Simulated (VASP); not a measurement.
# Density of states of CdTe

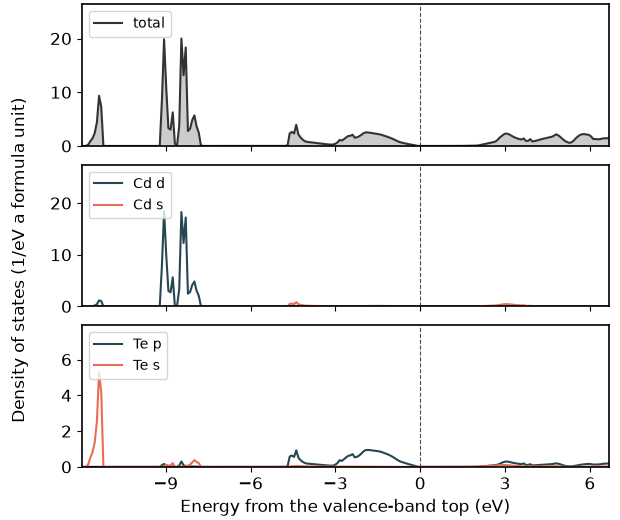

CdTe in the cubic space group F4̄3m, a = 6.480 Å. Calculated in VASP with the r²SCAN functional and spin–orbit coupling (6 × 6 × 6 k-points). Zero is the top of the valence band.

A gap of 1.01 eV parts the filled from the empty states on this mesh. From about −4.7 eV up to zero the filled states follow one another without a break and hold 6 electrons a formula unit; taken together they are mainly Te p (about 35 %). Below them, between −9.1 and −7.8 eV, lie states for 10 electrons: almost all Cd d. r²SCAN puts such filled d levels too high, by one to three eV. The next group, from −11.7 to −11.3 eV, holds 2 electrons: mostly Te s (about 55 %). r²SCAN as a rule gives too small a gap, so the measured one is probably larger. Just above the gap the states are so sparse that the curve seems empty up to about 2.1 eV. The curves by orbital and the shares of the total count only what lies inside spheres round the atoms; the rest lies between them.

Measured cost: 3.5 min on 2 MPI ranks of Intel Xeon 6975P-C (Granite Rapids), shared host (VASP, SCF and DOS, r2SCAN, spin-orbit, CdTe, 2 atoms, k-mesh 6×6×6, cutoff 400 eV).
